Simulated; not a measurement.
The input:

```
crystal:
  lattice:
    - [-1.5080004431, 1.5080004431, 2.1072503604]
    - [1.5080004431, -1.5080004431, 2.1072503604]
    - [1.5080004431, 1.5080004431, -2.1072503604]
  atoms:
    - { symbol: Co, position: [0.0, 0.0, 0.0], spin: 3.0 }
    - { symbol: O, position: [0.5, 0.5, 0.0] }
basis:
  ecutwfc: 420
  ecutrho_ratio: 4
kpoints:
  mp_grid: { grid: [6, 6, 6] }
hamiltonian:
  xc: pbe
  hubbard: { sites: [{ species: Co, l: d, u_eff: 4.3 }] }
scf:
  occupations: { method: gaussian, width: 0.05 }
output:
  forces: true
  stress: true
  eigenvalues: true
  populations: true
  hubbard: { sites: [{ species: Co, l: d }] }
magnetization:
  spin_polarized: true
```

Command:
```bash
dft run input.yaml --threads 4 --pin off --max-ram 9216MiB --backend cpu --events-out ev --progress --plain --runs-dir out
```

How will the Co d shell be filled?

Counting eigenvalues over 0.6 as filled, Co has 7 filled d states (d⁷), 5 up and 2 down, high spin; the eigenvalues sum to 7.3. The small eigenvalues come from mixing with neighbours' orbitals.

The k mesh is coarse for this system. The cell is at 12 GPa in this functional. Open shells can settle in several states, and this one need not be the lowest.

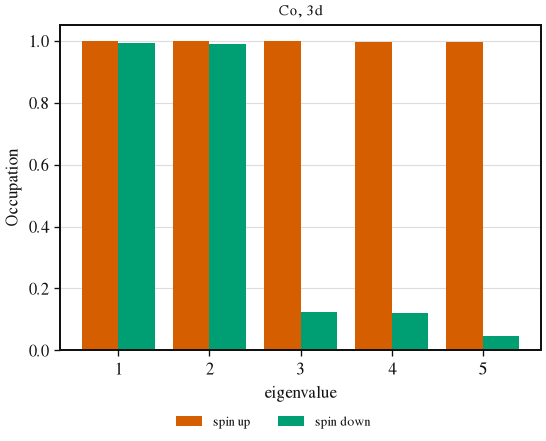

Eigenvalues of the local occupation matrix of the d shell (Löwdin-orthogonalised atomic projectors).

The PBE+U single point behind this (2 atoms in its input) took 4.4 s of wall time on 4 threads of AMD EPYC 9R45 (Zen 5), with a peak memory of 0.58 GiB. The host was shared with other jobs. The program was a development build.
